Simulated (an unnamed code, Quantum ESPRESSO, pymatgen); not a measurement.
# Which functional reproduces the cell of SiO2 (Cristobalite)?

A determination of SiO2 (Cristobalite) (doi:10.1063/1.334545, 1985; from the Crystallography Open Database) has the symmetry P4_12_12 by its coordinates and, in the standard setting, a = 4.9709 Å, c = 6.9278 Å, at 296 K. Of 3 other database entries left by a screen for date, conditions and known doubts (one for each paper, copies merged, outliers from papers on other subjects dropped), 2 agree within 0.3 % on the edges; their volumes differ by 0.0 to +0.7 %. The database also has entries of this formula in P4_2/mnm, P3_221 and C2/c, which weren't examined. The calculations give a static lattice, without the thermal and zero-point expansion that the measured cell holds, so a cell somewhat smaller than measured can be the better one. How near does each level of theory come, and at what cost?

Main program and level: unnamed code; plane-wave DFT, scalar-relativistic, without spin-orbit coupling; levels PBE, PBE-D4 and r2SCAN-D4, program as each step says.

## 1. The starting structure

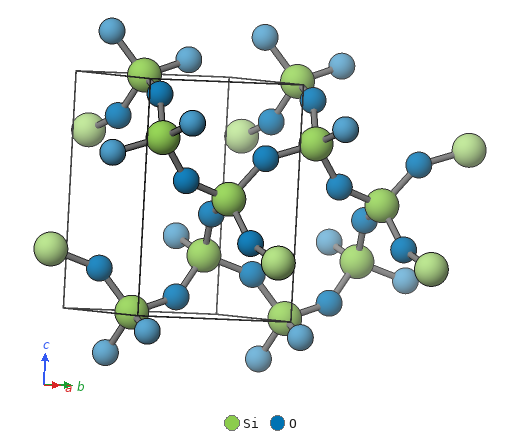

The cell as given, slightly off an axis (silicon green, oxygen blue). 1×2×1 cells are drawn. Some periodic images of atoms are drawn too.

## 2. PBE, the base run

The work starts with PBE at the base settings of this series. The cutoff is 420 eV.

The input, input.yaml:

```yaml
crystal:
  lattice:
    - [4.9709, 0.0, 0.0]
    - [0.0, 4.9709, 0.0]
    - [0.0, 0.0, 6.9278]
  atoms:
    - { symbol: Si, position: [0.3005, 0.3005, 0.0] }
    - { symbol: Si, position: [0.1995, 0.8005, 0.25] }
    - { symbol: Si, position: [0.6995, 0.6995, 0.5] }
    - { symbol: Si, position: [0.8005, 0.1995, 0.75] }
    - { symbol: O, position: [0.2392, 0.1037, 0.1786] }
    - { symbol: O, position: [0.3963, 0.7392, 0.4286] }
    - { symbol: O, position: [0.7608, 0.8963, 0.6786] }
    - { symbol: O, position: [0.6037, 0.2608, 0.9286] }
    - { symbol: O, position: [0.7392, 0.3963, 0.5714] }
    - { symbol: O, position: [0.8963, 0.7608, 0.3214] }
    - { symbol: O, position: [0.2608, 0.6037, 0.0714] }
    - { symbol: O, position: [0.1037, 0.2392, 0.8214] }
kpoints:
  mp_grid: { grid: [6, 6, 4] }
scf:
  occupations: { method: fermi_dirac, width: 0.05 }
hamiltonian:
  xc: pbe
  pseudopotentials: { kind: paw, paw: { folder: soft_1 } }
relax:
  f_tol: 0.01
  max_steps: 60
  cell: { stress_tol: 0.02 }
output:
  forces: true
  stress: true
  write_density: true
  write_potential: true
  elf: true
  volumetric_format: npy
```

Launch:

```bash
> dft run input.yaml --threads 4 --pin off --max-ram 8192MiB --backend cpu --events-out ev --progress --plain --runs-dir out
```

Numbers of over 12 decimals in the logs are rounded to 6 here.

The program printed:

```text
Engine: dft, x86_64-unknown-linux-gnu
Pseudopotentials: kind: paw
Pseudopotential: Si, paw, valence charge 4, recommended cutoff 420 eV (normal), soft_1/Si.paw
Pseudopotential: O, paw, valence charge 6, recommended cutoff 420 eV (normal), soft_1/O.paw
Functional definition: PBE
  parameter kappa = 0.804
  parameter beta = 0.066725
  exchange = pbe_x(kappa = kappa, mu = beta*pi^2/3)
  correlation = pbe_c(beta = beta)
Crystal: 12 atoms, lattice volume = 171.185 Å³
Basis set: ecut = 420 eV, 3363 PW (Γ), exchange–correlation on 72×72×96 points (8 copies of the dense FFT grid, shifted against one another)
Bands: 44, of which v1, the nominal top of the filled ones, is band 32 counted from 1 (31 counted from 0)
Symmetry: 8 space group operations
Space group: P41212 (ITA 92), of the structure as read, at distance tolerance 5.6e-5 Å
k-points: 30 of 144 (time reversal used)
Non-local potential: Si, projectors of the file, l = 0: 2, l = 1: 2, l = 2: 1
Non-local potential: O, projectors of the file, l = 0: 2, l = 1: 2, l = 2: 1
PAW form: soft (Blöchl's): semilocal exchange-correlation on the pseudo side does not see the compensation charge
PAW one-centre angular grid: Si, 110 points (default); XC on 64 Gauss nodes
PAW one-centre angular grid: O, 110 points (default); XC on 64 Gauss nodes
Initial density: superposition of atomic densities (chi_scale 0.1, normalization cell, long waves kept (reshape's long-wave potential 0.00 eV rms))
Initial wavefunctions: pseudopotential atomic-orbital guess
Functional: x = pbe(κ = 0.804, μ = 0.219515), c = pbe(β = 0.066725)
SCF iter   1: F=—  HF=-7103.536906 eV  |F-HF|=—  |Δ(HF+E_count)|=         —  Δρ=1.29e-1  dr2=2.56e1  ethr=3.10e-3  ⟨swp⟩=6.7  Hψ=6395  notcnv=0  defer=49
preconditioner: auto → Resta (q_TF=auto, 2.316 Å⁻¹)  ε∞=2.5  [insulator: Δε(μ)=7.485 eV  Ē_g=18.256 eV  σ=0.050 eV  W_gap=1.00  n_scr=36 (ndim 8)  ℏωp=22.7 eV  f_vac=0.112  D(μ)=0.00/eV (n_scr^D=0)  ε∞_Penn≈2.5]
SCF iter   2: F=—  HF=-7096.335555 eV  |F-HF|=—  |Δ(HF+E_count)|=    7.20e0  Δρ=4.22e-2  dr2=1.30e0  ethr=3.10e-3  ⟨swp⟩=4.6  Hψ=3661  notcnv=0  defer=169
SCF iter   3: F=—  HF=-7096.228424 eV  |F-HF|=—  |Δ(HF+E_count)|=   1.07e-1  Δρ=2.08e-2  dr2=4.20e-1  ethr=2.04e-3  ⟨swp⟩=2.0  Hψ=1342  notcnv=0  defer=169
SCF iter   4: F=—  HF=-7096.235967 eV  |F-HF|=—  |Δ(HF+E_count)|=   7.54e-3  Δρ=1.57e-3  dr2=4.06e-3  ethr=6.56e-4  ⟨swp⟩=3.9  Hψ=2376  notcnv=0  defer=169
SCF iter   5: F=—  HF=-7096.241408 eV  |F-HF|=—  |Δ(HF+E_count)|=   5.44e-3  Δρ=4.44e-4  dr2=2.58e-4  ethr=6.34e-6  ⟨swp⟩=2.6  Hψ=2497  notcnv=0  defer=166
SCF iter   6: F=—  HF=-7096.241485 eV  |F-HF|=—  |Δ(HF+E_count)|=   7.71e-5  Δρ=4.81e-5  dr2=4.51e-6  ethr=4.03e-7  ⟨swp⟩=2.2  Hψ=2017  notcnv=0  defer=166
SCF iter   7: F=—  HF=-7096.241840 eV  |F-HF|=—  |Δ(HF+E_count)|=   3.56e-4  Δρ=8.30e-6  dr2=1.06e-7  ethr=7.04e-9  ⟨swp⟩=2.0  Hψ=2095  notcnv=0  defer=166
SCF iter   8: F=-7096.241841 eV  HF=-7096.241841 eV  |F-HF|=1.58e-9  |Δ(HF+E_count)|=   2.59e-7  Δρ=2.71e-6  dr2=9.25e-9  ethr=1.56e-10  ⟨swp⟩=9.9  Hψ=8860  notcnv=0
SCF 1 converged in 8 iterations: F = -7096.241841 eV  dr2 = 9.25e-9
  greatest PAW one-centre occupation: 0.862 electrons in one spin orbital (limit 2), on the O atom at site 11 (counted from 0), in its partial waves of l = 0
relax step   1: F+E_penalty+E_count = -7096.24184070 eV  Δ(F+E_penalty+E_count) = +0.000e0 eV  max|allowed force component| = 4.175e-1 eV/Å  Δτ_max = 0.0000 Å  P = +7.854 GPa  Ω = 171.185 Å³  (8 SCF iters, dr2 threshold 1.00e-7 eV, accepted)
[... from here on, the SCF cycles and remarks between the steps are left out ...]
relax step   2: F+E_penalty+E_count = -7096.36752352 eV  Δ(F+E_penalty+E_count) = -1.257e-1 eV  max|allowed force component| = 2.356e-1 eV/Å  Δτ_max = 0.0077 Å  P = +3.963 GPa  Ω = 175.318 Å³  energy of the carried Pulay correction = -8.344e-3 eV  (5 SCF iters, dr2 threshold 1.20e-6 eV, accepted)
relax step   3: F+E_penalty+E_count = -7096.41053338 eV  Δ(F+E_penalty+E_count) = -4.301e-2 eV  max|allowed force component| = 6.516e-2 eV/Å  Δτ_max = 0.0113 Å  P = +0.162 GPa  Ω = 179.993 Å³  energy of the carried Pulay correction = -1.755e-2 eV  (6 SCF iters, dr2 threshold 1.20e-6 eV, accepted)
relax step   4: F+E_penalty+E_count = -7096.41037010 eV  Δ(F+E_penalty+E_count) = +1.633e-4 eV  max|allowed force component| = 1.024e-2 eV/Å  Δτ_max = 0.0095 Å  P = +0.014 GPa  Ω = 180.501 Å³  energy of the carried Pulay correction = -1.853e-2 eV  (5 SCF iters, dr2 threshold 2.65e-7 eV, accepted)
relax step   5: F+E_penalty+E_count = -7096.41043595 eV  Δ(F+E_penalty+E_count) = -6.585e-5 eV  max|allowed force component| = 5.305e-3 eV/Å  Δτ_max = 0.0017 Å  P = +0.001 GPa  Ω = 180.509 Å³  energy of the carried Pulay correction = -1.855e-2 eV  (5 SCF iters, dr2 threshold 6.56e-9 eV, accepted)
relax step   6: F+E_penalty+E_count = -7096.41038901 eV  Δ(F+E_penalty+E_count) = +4.695e-5 eV  max|allowed force component| = 4.979e-4 eV/Å  Δτ_max = 0.0004 Å  P = -0.000 GPa  Ω = 180.535 Å³  energy of the carried Pulay correction = -1.860e-2 eV  (5 SCF iters, dr2 threshold 1.18e-9 eV, accepted)
relax step   7: F+E_penalty+E_count = -7096.43601708 eV  Δ(F+E_penalty+E_count) = -2.563e-2 eV  max|allowed force component| = 5.732e-4 eV/Å  Δτ_max = 0.0000 Å  P = +0.253 GPa  Ω = 180.535 Å³  stress off target by 2.54e-1 GPa  SCF on the basis re-selected at this cell (its energy is not comparable with the rows above)  (6 SCF iters)
relax step   8: F+E_penalty+E_count = -7096.43479325 eV  Δ(F+E_penalty+E_count) = +1.224e-3 eV  max|allowed force component| = 1.898e-3 eV/Å  Δτ_max = 0.0171 Å  P = +0.082 GPa  Ω = 182.026 Å³  energy of the carried Pulay correction = -2.936e-3 eV  (6 SCF iters, dr2 threshold 1.62e-7 eV, accepted)
relax step   9: F+E_penalty+E_count = -7096.43316064 eV  Δ(F+E_penalty+E_count) = +1.633e-3 eV  max|allowed force component| = 1.169e-2 eV/Å  Δτ_max = 0.0132 Å  P = +0.086 GPa  Ω = 182.983 Å³  energy of the carried Pulay correction = -4.905e-3 eV  (6 SCF iters, dr2 threshold 1.92e-8 eV, accepted)
relax step  10: F+E_penalty+E_count = -7096.43284688 eV  Δ(F+E_penalty+E_count) = +3.138e-4 eV  max|allowed force component| = 3.482e-4 eV/Å  Δτ_max = 0.0012 Å  P = -0.005 GPa  Ω = 183.167 Å³  energy of the carried Pulay correction = -5.289e-3 eV  (5 SCF iters, dr2 threshold 2.54e-8 eV, accepted)
relax step  11: F+E_penalty+E_count = -7096.43832988 eV  Δ(F+E_penalty+E_count) = -5.483e-3 eV  max|allowed force component| = 4.691e-4 eV/Å  Δτ_max = 0.0000 Å  P = +0.019 GPa  Ω = 183.167 Å³  stress off target by 2.19e-2 GPa  SCF on the basis re-selected at this cell (its energy is not comparable with the rows above)  (5 SCF iters)
relax step  12: F+E_penalty+E_count = -7096.43795096 eV  Δ(F+E_penalty+E_count) = +3.789e-4 eV  max|allowed force component| = 1.673e-4 eV/Å  Δτ_max = 0.0026 Å  P = +0.003 GPa  Ω = 183.378 Å³  energy of the carried Pulay correction = -4.011e-4 eV  (6 SCF iters, dr2 threshold 1.20e-9 eV, accepted)
relax step  13: F+E_penalty+E_count = -7096.43825771 eV  Δ(F+E_penalty+E_count) = -3.068e-4 eV  max|allowed force component| = 1.641e-4 eV/Å  Δτ_max = 0.0000 Å  P = +0.003 GPa  Ω = 183.378 Å³  stress off target by 4.39e-3 GPa  SCF on the basis re-selected at this cell (its energy is not comparable with the rows above)  (4 SCF iters)
basis re-selected at this cell: Δ(F+E_penalty+E_count) = -3.068e-4 eV, ΔP = +0.001 GPa vs the last step (what re-selecting the basis moved, of the pressure what is left beyond the Pulay correction that the steps carried, after the strain that the cell walked since its last selection, with what the two solves' SCF thresholds leave and, on support functions, any second-order correction that the steps lacked; it is no m [...]
SCF converged after 4 iterations
Free energy (F): -7096.438258 eV
Harris-Foulkes:  -7096.438258 eV  (|F-HF|=5.91e-11)
Internal energy: -7096.438258 eV  (E = F + TS)
E sigma→0 (E₀):  -7096.438258 eV
Fermi energy:    3.668314 eV
--- Per-component energies (eV) ---
  E_band       = -384.666140
  E_kinetic    = 1551.017504
  E_local      = -4649.143875  (includes V_loc(G=0)·N_el)
  E_nonlocal   = 505.623621
  E_hartree    = 1749.865826
  E_xc         = -802.331486
  E_vxc        = -926.959278  (∫ρ·V_xc dr)
  E_paw        = -3357.419228  (= ΣΔE_a)
  E_vpaw       = -364.942574  (= ΣTr[D̂ρ^β])
  E_aug_tail   = 0.006690  (compensation charges beyond the density's cutoff)
  E_ewald      = -2094.057311
  E_smearing   = -0.000000  (= −TS)
  E_closure    = 0.000000  (closes the sum)
  Σ components = -7096.438258   (vs F -7096.438258, Δ=0.00e0)
--- Forces (eV/Å), atoms counted from 1 ---
  atom   1  Si    -0.00013770    -0.00013770     0.00000000
  atom   2  Si     0.00013770    -0.00013770    -0.00000000
  atom   3  Si     0.00013770     0.00013770     0.00000000
  atom   4  Si    -0.00013770     0.00013770    -0.00000000
  atom   5  O      0.00011430    -0.00016408    -0.00011499
  atom   6  O      0.00016408     0.00011430    -0.00011499
  atom   7  O     -0.00011430     0.00016408    -0.00011499
  atom   8  O     -0.00016408    -0.00011430    -0.00011499
  atom   9  O      0.00011430     0.00016408     0.00011499
  atom  10  O      0.00016408    -0.00011430     0.00011499
  atom  11  O     -0.00011430    -0.00016408     0.00011499
  atom  12  O     -0.00016408     0.00011430     0.00011499
  max |Σ_I F_I| component: 6.69e-18 eV/Å
--- Stress (GPa, compression-positive) ---
        0.003022      -0.000000       0.000000
       -0.000000       0.003022       0.000000
        0.000000      -0.000000       0.004393
  P = ⅓ Tr σ = 0.0035 GPa (0.035 kbar)
--- Band table (eV; the first three rows and the last of 30) ---
  k-point 0: bands = [... 28 lower, 0.2080, 0.6178, 0.6178, 0.8716, 6.3872, 9.5556, 9.5556, 9.7588, ... 8 higher]
  k-point 1: bands = [... 28 lower, 0.2567, 0.4430, 0.5748, 0.7612, 6.7183, 8.6755, 9.7304, 9.9948, ... 8 higher]
  k-point 2: bands = [... 28 lower, 0.3760, 0.3760, 0.4822, 0.4822, 7.5783, 7.5783, 10.2127, 10.2127, ... 8 higher]
  k-point 29: bands = [... 28 lower, 0.2340, 0.2340, 0.2340, 0.2340, 9.8909, 9.8909, 9.8909, 9.8909, ... 8 higher]
--- Relaxed structure (10 steps of the walk, 10 accepted, 3 SCFs on fresh bases) ---
  F+E_penalty+E_count = -7096.43825771 eV   max|allowed force component| = 1.641e-4 eV/Å   (the final SCF, on the basis selected at the relaxed cell)
  cell:  # Å, volume = 183.3780 Å³
    - [5.082743, 0, 0.0]
    - [0.0, 5.082743, 0]
    - [0.0, 0, 7.098245]
  atoms:
    - { symbol: Si, position: [0.294047, 0.294047, 0] }
    - { symbol: Si, position: [0.205953, 0.794047, 0.25] }
    - { symbol: Si, position: [0.705953, 0.705953, 0.5] }
    - { symbol: Si, position: [0.794047, 0.205953, 0.75] }
    - { symbol: O, position: [0.241100, 0.093867, 0.174434] }
    - { symbol: O, position: [0.406133, 0.741100, 0.424434] }
    - { symbol: O, position: [0.758900, 0.906133, 0.674434] }
    - { symbol: O, position: [0.593867, 0.258900, 0.924434] }
    - { symbol: O, position: [0.741100, 0.406133, 0.575566] }
    - { symbol: O, position: [0.906133, 0.758900, 0.325566] }
    - { symbol: O, position: [0.258900, 0.593867, 0.075566] }
    - { symbol: O, position: [0.093867, 0.241100, 0.825566] }
```

The job ended after 36 s (4 threads of AMD EPYC 9B14 (Zen 4), shared host; peak memory 0.66 GiB; 2.3 min of CPU time).

The steps of the relaxation:

| step | energy less that of the first step (eV) | largest force component (eV/Å) | pressure (GPa) | volume (Å³) |
| --- | --- | --- | --- | --- |
| 1 | 0.0000 | 0.4175 | 7.85 | 171.18 |
| 2 | -0.1257 | 0.2356 | 3.96 | 175.32 |
| 3 | -0.1687 | 0.0652 | 0.16 | 179.99 |
| 4 | -0.1685 | 0.0102 | 0.01 | 180.50 |
| 5 | -0.1686 | 0.0053 | 0.00 | 180.51 |
| 6 | -0.1685 | 0.0005 | 0.00 | 180.54 |
| 7* | -0.1942 | 0.0006 | 0.25 | 180.54 |
| 8 | -0.1930 | 0.0019 | 0.08 | 182.03 |
| 9 | -0.1913 | 0.0117 | 0.09 | 182.98 |
| 10 | -0.1910 | 0.0003 | 0.00 | 183.17 |
| 11* | -0.1965 | 0.0005 | 0.02 | 183.17 |
| 12 | -0.1961 | 0.0002 | 0.00 | 183.38 |
| 13* | -0.1964 | 0.0002 | 0.00 | 183.38 |

Relaxation steps marked * repeat the geometry before them on a plane-wave basis chosen anew for their cell, so energy and pressure can jump there.

Forces are held to the 8 operations that the run works with; a distortion that breaks them can't arise in this run.

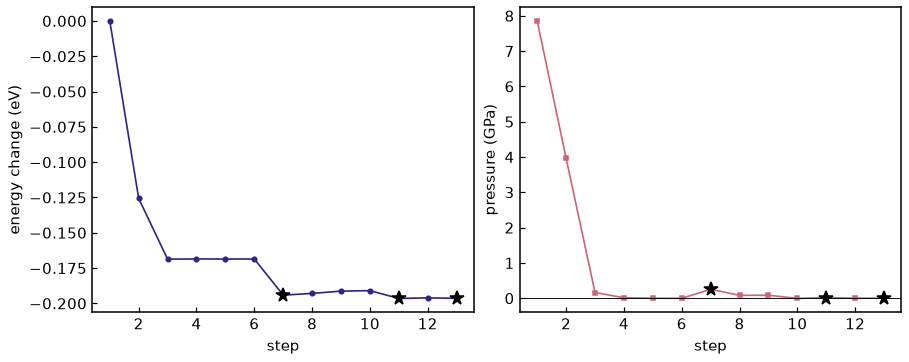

Energy and pressure along the relaxation. Stars mark steps on a basis chosen anew.

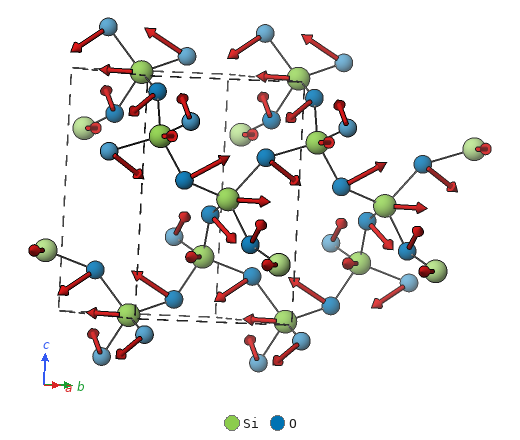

Displacements in the relaxation, exaggerated, measured against the changing cell; the longest in the cell stands for 0.06 Å. 1×2×1 cells are drawn. Some periodic images of atoms are drawn too.

| conventional cell, symmetrised | before | after | change |
| --- | --- | --- | --- |
| a (Å) | 4.971 | 5.083 | +2.2 % |
| b (Å) | 4.971 | 5.083 | +2.2 % |
| c (Å) | 6.928 | 7.098 | +2.5 % |
| volume (Å³/atom) | 14.27 | 15.28 | +7.1 % |

The atoms that moved most (Å, as changes of fractional coordinates times the final cell):

| atom | dx | dy | dz | length |
| --- | --- | --- | --- | --- |
| O12 | -0.050 | 0.010 | 0.030 | 0.059 |
| O8 | -0.050 | -0.010 | -0.030 | 0.059 |
| O9 | 0.010 | 0.050 | 0.030 | 0.059 |
| O7 | -0.010 | 0.050 | -0.030 | 0.059 |
| O5 | 0.010 | -0.050 | -0.030 | 0.059 |
| O11 | -0.010 | -0.050 | 0.030 | 0.059 |
| O6 | 0.050 | 0.010 | -0.030 | 0.059 |
| O10 | 0.050 | -0.010 | 0.030 | 0.059 |

Conventional cell: a = 5.0827 Å (+2.25 %), c = 7.0982 Å (+2.46 %); volume 15.282 Å³ an atom.

PBE: volume error +7.1 %.

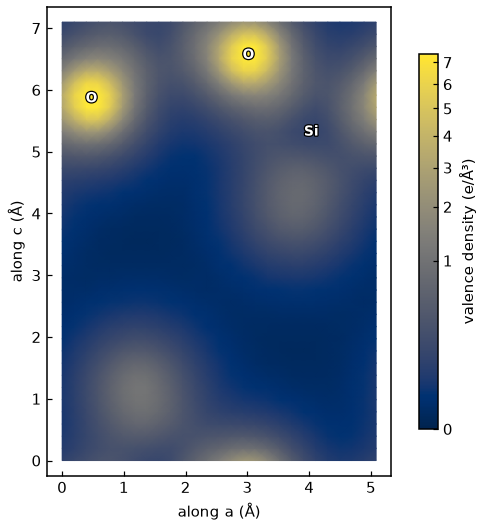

Valence density in the ac plane at fractional y = 0.241, with atoms of Si and O within 0.2 Å of it. It is the smooth field of the valence electrons, not physical close to the nuclei. The colour scale is stretched toward low values.

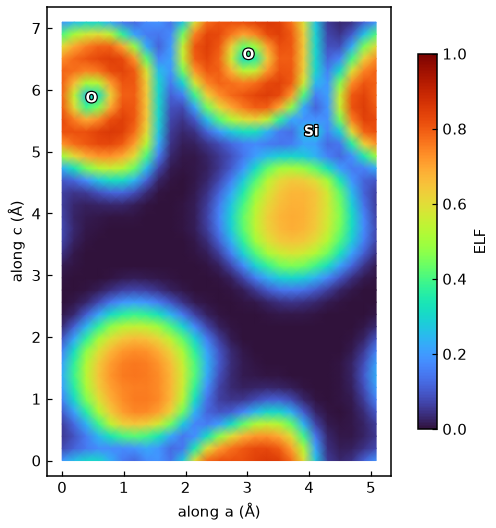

ELF in the ac plane at fractional y = 0.241, with atoms of Si and O within 0.2 Å of it. It is the smooth field of the valence electrons, not physical close to the nuclei.

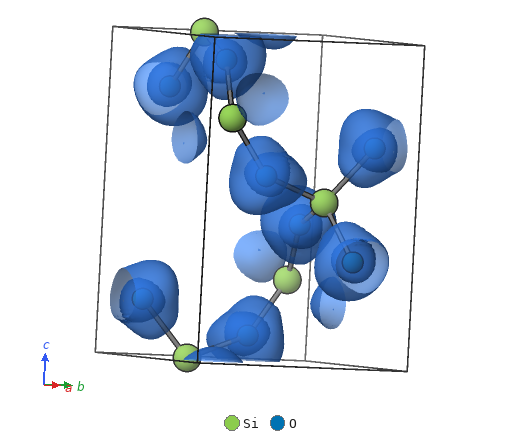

Surface of ELF = 0.78.

## 3. PBE (QE, GBRV)

PBE is run once more in Quantum ESPRESSO, as an independent check.

The input, pw.in:

```
&control
  calculation = 'vc-relax'
  pseudo_dir = './'
  outdir = './tmp'
  disk_io = 'none'
  tstress = .true.
  tprnfor = .true.
  forc_conv_thr = 3.89e-04
  etot_conv_thr = 1.0e-4
  nstep = 60
/
&system
  ibrav = 0
  nat = 12
  ntyp = 2
  ecutwfc = 40
  ecutrho = 240
  occupations = 'smearing'
  smearing = 'fd'
  degauss = 0.00367
/
&electrons
  conv_thr = 6.0e-08
  mixing_beta = 0.4
  electron_maxstep = 120
/
&ions
/
&cell
  press_conv_thr = 0.15
/
ATOMIC_SPECIES
  Si 28.085 si_pbe_v1.uspp.F.UPF
  O 15.999 o_pbe_v1.2.uspp.F.UPF
CELL_PARAMETERS angstrom
  4.97090000 0.00000000 0.00000000
  0.00000000 4.97090000 0.00000000
  0.00000000 0.00000000 6.92780000
ATOMIC_POSITIONS crystal
  Si 0.30050000 0.30050000 0.00000000
  Si 0.19950000 0.80050000 0.25000000
  Si 0.69950000 0.69950000 0.50000000
  Si 0.80050000 0.19950000 0.75000000
  O 0.23920000 0.10370000 0.17860000
  O 0.39630000 0.73920000 0.42860000
  O 0.76080000 0.89630000 0.67860000
  O 0.60370000 0.26080000 0.92860000
  O 0.73920000 0.39630000 0.57140000
  O 0.89630000 0.76080000 0.32140000
  O 0.26080000 0.60370000 0.07140000
  O 0.10370000 0.23920000 0.82140000
K_POINTS automatic
  6 6 4 0 0 0
```

Launch:

```bash
> OMP_NUM_THREADS=1 mpirun -n 4 pw.x -nk 4 -in pw.in > pw.x.log
```

The program printed:

```text
Program PWSCF v.7.5 starts

     This program is part of the open-source Quantum ESPRESSO suite
     for quantum simulation of materials; please cite
         "P. Giannozzi et al., J. Phys.:Condens. Matter 21 395502 (2009);
         "P. Giannozzi et al., J. Phys.:Condens. Matter 29 465901 (2017);
         "P. Giannozzi et al., J. Chem. Phys. 152 154105 (2020);
          URL
     in publications or presentations arising from this work. More details at

[...]
0.00000000   0.00000780   0.00000000            0.00        1.15        0.00
   0.00000000   0.00000000   0.00000805            0.00        0.00        1.18

     Message from routine punch:
     Nothing written, as per user request (disk_io='none')

     [... timings left out ...]
=------------------------------------------------------------------------------=
   JOB DONE.
=------------------------------------------------------------------------------=
[key lines of the parts left out:]
!    total energy              =    -298.08421872 Ry
the Fermi energy is     3.6797 ev
convergence has been achieved in  11 iterations
```

Conventional cell: a = 5.0689 Å (+1.97 %), c = 7.0693 Å (+2.04 %); volume 15.136 Å³ an atom.

PBE (QE, GBRV): volume error +6.1 %, against +7.1 % for PBE; the edges move by 0.41 % at most; the session doesn't test why, and the cutoff of that run wasn't checked.

[end of part 1 of 2]

[Logs are printed without paths, hosts, clocks, repeated set-up lines and the standing remarks that a program may print on its own settings, such as how far it seeks lower states.]

[Hosts, paths, dates, database ids (printed as entryN), source tags and the programs' standing remarks are cut or masked in the printed files.]

[Quantum ESPRESSO's closing line is left out.]
